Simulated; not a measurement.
**BSiH (singlet): inputs that go wrong at distance B2–H3 = 2.578 Å**

2 inputs are run for BSiH (singlet) as typed; the log has to tell whether the result can be used and what must change.

Program: an electronic-structure code, Gaussian basis. Level of theory: the settings change from run to run. These are calculated values, not measurements.

20 further runs of the same task are left out: 2 for a known fault of the program, 16 that didn't finish, 2 set aside as unsound or not needed.

## 1. What is computed

The geometry derives from a PBE0/def2-TZVP stationary point (not a proven minimum). One bond is set to the value named and the two fragments are kept rigid.

3 atoms, charge 0, spin multiplicity 1.

Atoms are counted from 1 here; the program's logs count them from 0.

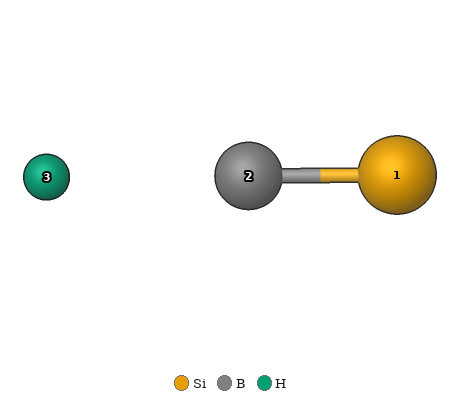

The structure; silicon amber, boron grey, hydrogen teal; atoms are numbered from 1 in the order of the file.

Coordinates:

```xyz
3
charge 0, multiplicity 1
Si    0.0000    0.0000   -2.1228
B     0.0000    0.0000   -0.2276
H     0.0000    0.0000    2.3504
```

## 2. Attempt 1

The input, in.yaml:

```yaml
crystal:
  periodic: [false, false, false]
  atoms:
    - {symbol: Si, position_ang: [0.000000, 0.000000, -2.122765]}
    - {symbol: B, position_ang: [0.000000, 0.000000, -0.227617]}
    - {symbol: H, position_ang: [0.000000, 0.000000, 2.350383]}
basis:
  gaussian: {orbitals: 6-31G}
correlation: {method: fic_mrcisd_q, electrons: outside_noble_gas, active_space: {window: {electrons: 2, orbitals: 2}, places: [1, 2]}}
```

Command:

```console
$ dft run in.yaml --threads 1 --pin off --events-out ev --progress --plain --max-ram 2393MiB
```

The log of the run:

```text
Error: invalid value for `correlation.active_space`: name one of window, places and ras
```

Wall time 0.03 s (1 thread of Arm Neoverse V2, shared host).

**Diagnosis.** The run was refused. The active space is defined twice. Cure: keep one definition.

## 3. Attempt 2

The input, in.yaml:

```yaml
crystal:
  periodic: [false, false, false]
  atoms:
    - {symbol: Si, position_ang: [0.000000, 0.000000, -2.122765]}
    - {symbol: B, position_ang: [0.000000, 0.000000, -0.227617]}
    - {symbol: H, position_ang: [0.000000, 0.000000, 2.350383]}
basis:
  gaussian: {orbitals: 6-31G}
magnetization: {spin_polarized: false}
correlation: {method: ccsd_t, frozen_orbitals: {Si: 9}}
output: {forces: true}
```

Launched as before.

The log of the run:

```text
Functional definition: HF
  name "HF"
  cite "Fock, Z. Phys. 61, 126 (1930) doi:10.1007/BF01340294"
  parent pbe
  exchange = exact_x
  correlation = 0
Error: "frozen_orbitals" has no count for B
```

Wall time 0.03 s (1 thread of Arm Neoverse V2, shared host).

**Diagnosis.** The run was refused. The frozen-orbital counts are incomplete or too large. Fix: leave frozen_orbitals out, or give each element a count that its core has.

## 4. Summary

```csv
attempt,level,ended,cause,time
1,"MRCISD+Q(2,2)/6-31G",refused,the active space is defined twice,0.03 s
2,CCSD(T) on RHF/6-31G,refused,the frozen-orbital counts are incomplete or too large,0.03 s
```

2 refused.
